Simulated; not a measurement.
# The crystal structure of PbSe

PbSe in the tetragonal space group I4/mmm, with a = 4.278 Å and c = 23.988 Å. Cell and atoms were relaxed with LDA.

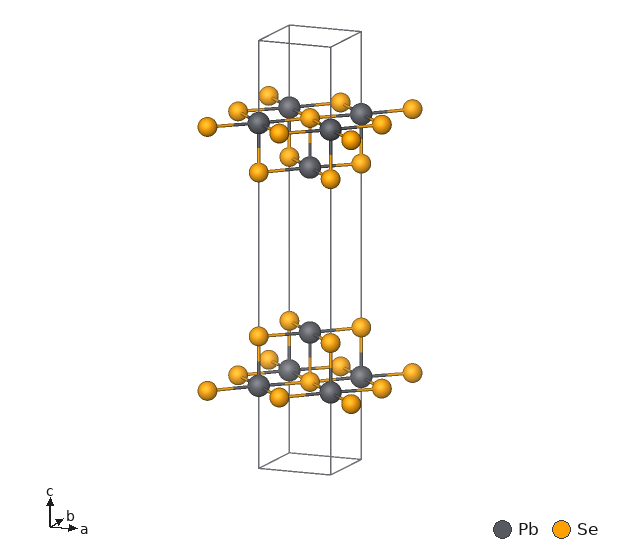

Thin lines mark the conventional cell. Atoms beyond the cell are drawn where they complete the neighbours of those inside.

Each Pb has five Se neighbours, one at 2.77 Å and four at 3.03 Å, at the corners of a distorted square pyramid. The PbSe₅ square pyramids share edges and corners with one another. Each Se is bound to five Pb. The bonds drawn link the atoms into layers; none run from one layer to the next.

The conventional cell holds 4 formula units in 439.0 Å³, which makes a density of 4.33 g/cm³. PbSe normally takes another structure (Fm3̄m).

The run (cell relaxation, LDA, PbSe, 4 atoms, k-mesh 6×6×6, cutoff 420 eV) took 74 s on 2 threads of Intel Xeon Platinum 8488C (Sapphire Rapids), shared host.
